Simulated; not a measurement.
## FeSi2 (Cmce): a many-body input that goes wrong, and its mend

Aim: the G0W0 gap of FeSi2 (Cmce). The first input has a fault.

Program: an electronic-structure code. Level of theory: G0W0 on r2SCAN, plane waves, PAW. Results are calculated unless marked as measured.

In doubt: one-shot GW on d or f shells is unsure, so the values of those runs are not to be relied on.

## 1. The starting structure

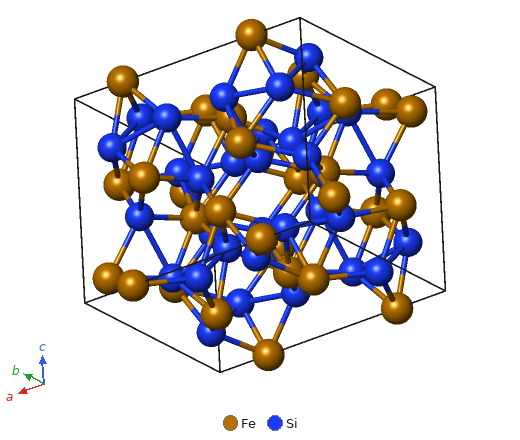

Start, viewed from a free direction; iron orange, silicon blue. This picture shows the conventional cell, with its axes. Some periodic images of atoms are drawn too.

The cell and positions come from the Crystallography Open Database and are kept as given unless a step says otherwise. The default PAW set here is soft_2. Its files were made with PBE.

## 2. First try

input.yaml

```yaml
crystal:
  lattice:
    - [4.9315, -3.8955, 0.0]
    - [4.9315, 3.8955, 0.0]
    - [0.0, 0.0, 7.833]
  atoms:
    - { symbol: Fe, position: [0.1914, 0.8086, 0.1851] }
    - { symbol: Fe, position: [0.3086, 0.6914, 0.6851] }
    - { symbol: Fe, position: [0.8086, 0.1914, 0.8149] }
    - { symbol: Fe, position: [0.6914, 0.3086, 0.3149] }
    - { symbol: Fe, position: [0.2146, 0.2146, 0.0] }
    - { symbol: Fe, position: [0.2854, 0.2854, 0.5] }
    - { symbol: Fe, position: [0.7854, 0.7854, 0.0] }
    - { symbol: Fe, position: [0.7146, 0.7146, 0.5] }
    - { symbol: Si, position: [0.3277, 0.4177, 0.2261] }
    - { symbol: Si, position: [0.1723, 0.0823, 0.7261] }
    - { symbol: Si, position: [0.4177, 0.3277, 0.7739] }
    - { symbol: Si, position: [0.0823, 0.1723, 0.2739] }
    - { symbol: Si, position: [0.6723, 0.5823, 0.7739] }
    - { symbol: Si, position: [0.8277, 0.9177, 0.2739] }
    - { symbol: Si, position: [0.5823, 0.6723, 0.2261] }
    - { symbol: Si, position: [0.9177, 0.8277, 0.7261] }
    - { symbol: Si, position: [0.8536, 0.4028, 0.0512] }
    - { symbol: Si, position: [0.6464, 0.0972, 0.5512] }
    - { symbol: Si, position: [0.4028, 0.8536, 0.9488] }
    - { symbol: Si, position: [0.0972, 0.6464, 0.4488] }
    - { symbol: Si, position: [0.1464, 0.5972, 0.9488] }
    - { symbol: Si, position: [0.3536, 0.9028, 0.4488] }
    - { symbol: Si, position: [0.5972, 0.1464, 0.0512] }
    - { symbol: Si, position: [0.9028, 0.3536, 0.5512] }
kpoints:
  mp_grid: { grid: [2, 2, 2] }
hamiltonian:
  xc: r2scan
scf:
  occupations: { method: fixed }
gw:
  n_empty_bands: 2
  ecut_chi: 80
  qp_bands: [v4, c4]
  qp_kpoints: band_edges
  screening: { model: contour_deformation }
```

Command:

```sh
dft run input.yaml --threads 24 --pin off --max-ram 82944MiB --backend cuda --events-out ev --progress --plain --runs-dir out --devices 1 --max-vram 78GiB
```

Numbers of over 12 decimals in the logs are rounded to 6 here.

The log of the run:

```text
Error: invalid value for `gw.qp_bands`: [v4, c4] must end among the 98 bands that are solved (gw.n_empty_bands), of which c2 is the highest
```

It took 0.11 s on 24 threads of Arm Neoverse V2, shared host; peak memory 0.053 GiB.

**Diagnosis.**

The program refused the input before any cycle.

The program's message: “Error: invalid value for `gw.qp_bands`: [v4, c4] must end among the 98 bands that are solved (gw.n_empty_bands), of which c2 is the highest”

The fault: two empty bands. The screening and the self-energy are sums over empty states, and two bands hold almost none of them; where the cut also splits a degenerate level, the program refuses for that.

## 3. A better input

G0W0 replaces the xc potential by the self-energy, built once from these orbitals. Only a window of levels is corrected, while the sums run over the empty bands that the input names.

Changes to input.yaml since step 2:

```diff
@@ -37,4 +37,4 @@
 gw:
-  n_empty_bands: 2
-  ecut_chi: 80
+  n_empty_bands: 147
+  ecut_chi: 36
   qp_bands: [v4, c4]
```

The log of the run:

```text
GPUs: using 1 of 1 available (devices: 1).
[...]
Crystal: 24 atoms, lattice volume = 300.954 Å³
Basis set: ecut = 500 eV, 7647 PW (Γ), exchange–correlation on 192×192×240 points (64 copies of the dense FFT grid, shifted against one another)
Bands: 120, of which v1, the nominal top of the filled ones, is band 96 counted from 1 (95 counted from 0)
Symmetry: 8 space group operations
[...]
k-points: 6 of 8
[...]
SCF iter   1: F=—  HF=-46118.077909 eV  |F-HF|=—  |Δ(HF+E_count)|=         —  Δρ=1.19e-2  dr2=1.96e-1  dr2_τ=7.04e-1  ethr=1.77e-3  ⟨swp⟩=4.5  Hψ=2566  notcnv=0  defer=116
[...]
SCF iter   6: F=—  HF=-46118.832433 eV  |F-HF|=—  |Δ(HF+E_count)|=   9.59e-4  Δρ=6.83e-4  dr2=1.10e-3  dr2_τ=7.87e-5  ethr=9.82e-6  ⟨swp⟩=2.3  Hψ=1059  notcnv=0  defer=132
[...]
ik  band        ε_KS         Σx   Σc(E_QP)       V_xc       Z   E_QP_lin       E_QP  E_QP is
     0    93     12.6306   -29.7042     4.0750   -26.6987  0.6958    13.6791    13.7002  root
     0    94     12.8430   -32.4273     5.2780   -28.1165  0.6875    13.7899    13.8101  root
     0    95     12.8806   -30.7777     4.5038   -27.2954  0.6958    13.8826    13.9021  root
     0    96     13.0286   -24.0787     2.5165   -22.5941  0.7362    14.0485    14.0604  root
     0    97     14.2704   -23.1140    -3.0001   -27.5509  0.7121    15.7583    15.7072  root
     0    98     14.3514   -25.6066    -3.0132   -30.0976  0.6978    15.8881    15.8292  root
     0    99     14.4260   -22.7584    -2.7243   -26.7300  0.7145    15.7104    15.6733  root
     0   100     14.4865   -17.4080    -3.0324   -21.6165  0.7411    15.6961    15.6627  root
[...]
5    97     14.3639   -23.4565    -2.9654   -27.8330  0.7088    15.8253    15.7750  root
     5    98     14.3639   -23.4565    -2.9654   -27.8330  0.7088    15.8253    15.7750  root
     5    99     14.5163   -22.9902    -2.5303   -26.8031  0.7186    15.8373    15.7989  root
     5   100     14.5163   -22.9902    -2.5303   -26.8031  0.7186    15.8373    15.7989  root
[key lines of the parts left out:]
SCF converged after 11 iterations
```

It took 4.1 s on 1 × NVIDIA GB200 (shared by 2 runs) with 24 threads; peak memory 1.9 GiB.

Numbers from this step:

- bands summed: 243
- RPA ε∞ on this mesh (eigenvalues): 21.43, 22.01, 22.14
- plane waves in the screening matrix: 137
- q-points in the mesh: 8
- G0W0 gap on the mesh: 1.557 eV
- k of the valence top: 0, 0, -0.5
- k of the conduction bottom: 0, 0, -0.5
- starting gap on the mesh: 0.9668 eV
- Z at the valence top: 0.7121
- Z at the conduction bottom: 0.7096
- least direct G0W0 gap on the computed points: 1.557 eV

The gap on the mesh goes from 0.97 eV to 1.56 eV, a correction of +0.59 eV, though a band edge has moved to another state.

## 4. Summary of results

```
first try  : refused after 0.11 s
better run : G0W0 gap on the mesh 1.56 eV (2×2×2 mesh, 147 empty bands, screening to 36 eV)
```

What this shows: The second run differs in: empty bands and screening cutoff (eV). Bands and cutoff are finite, so the gap is not at the basis limit. The miss can reach some tenths of an eV and take either sign; the mesh is an error of its own. Mesh or cutoff lie under what a gap needs, so these runs test behaviour and cost; their gaps are not to be quoted. The 2×2×2 mesh is coarse for this cell (its supercell is 13 Å along the shortest edge). The RPA ε∞ on it, from the r2SCAN start, is 21.43, 22.01 and 22.14; such meshes misread the long-range screening, most where the gap is narrow. The runs have no spin polarisation. For a closed low-spin shell that is the natural state; where a d or f shell is open it is a constraint, and the gap is then not the crystal's own. With d states at the gap, one-shot GW leans hard on its start.

[Paths, hosts, dates, memory and timing lines, banners, echoed tables and standing remarks are left out of the program output.]

[Logs are printed without paths, hosts, clocks, repeated set-up lines and the standing remarks that a program may print on its own settings, such as how far it seeks lower states.]

[Runs of the session that timed out or met a known fault of the program may be left out.]

[Cells called generated may have been cut or substituted from an entry of the Crystallography Open Database or the Materials Project.]

[Hosts, paths, dates, database ids (printed as entryN), source tags and the programs' standing remarks are cut or masked in the printed files.]
